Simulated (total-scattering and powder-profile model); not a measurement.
# How small crystallites broaden the lines of Sr₂TiFeO₆

Sr₂TiFeO₆, orthorhombic, space group Pmmm (No. 47); a = 3.937 Å, b = 7.840 Å and c = 7.874 Å (computed by DFT). The lines were simulated for Cu Kα₁ radiation with everything equal but the crystallites: large ones, ones of 20 nm and 5 nm, and ones with a microstrain of 0.2 %. The left panel shows the shape that the simulation gives one line, without its neighbours; the right one shows the widths of all lines.

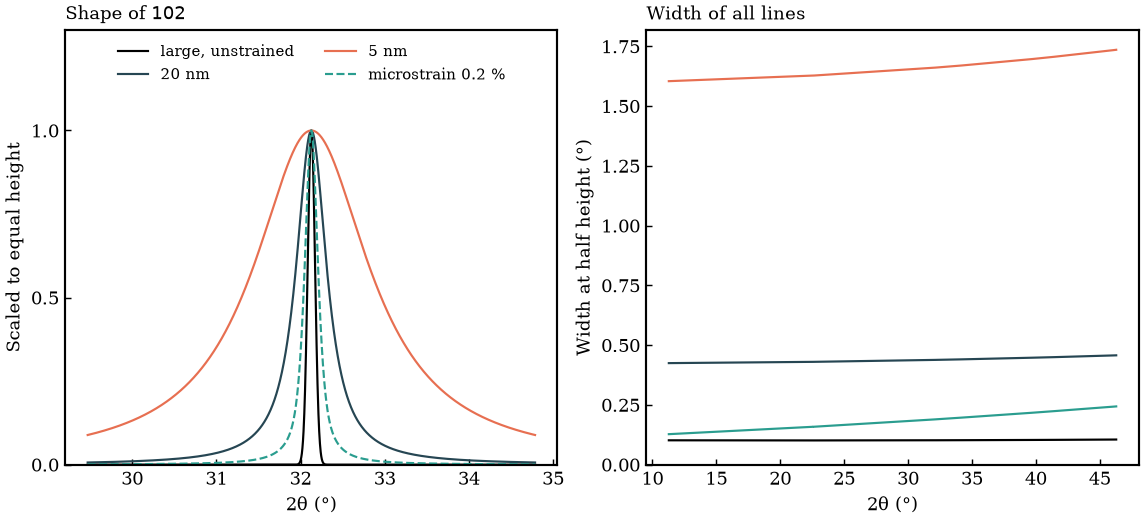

(102) at 32.1° is 0.102° wide for large, unstrained crystallites, which is the instrument's share, and 1.661° for crystallites of 5 nm. Scherrer's formula D = 0.9λ/(β cos θ), with the difference of 1.559° as β, gives 5.3 nm, close to the 5 nm put in. Microstrain, a spread of the lattice constants, broadens lines by 4ε tan θ and so acts most at high angles (0.128° to 0.244° wide over this range at 0.2 %), while the size broadens them by 1/cos θ, nearly evenly at low angles. That difference tells the two apart. Whether Sr₂TiFeO₆ takes this structure at room conditions isn't tested here.
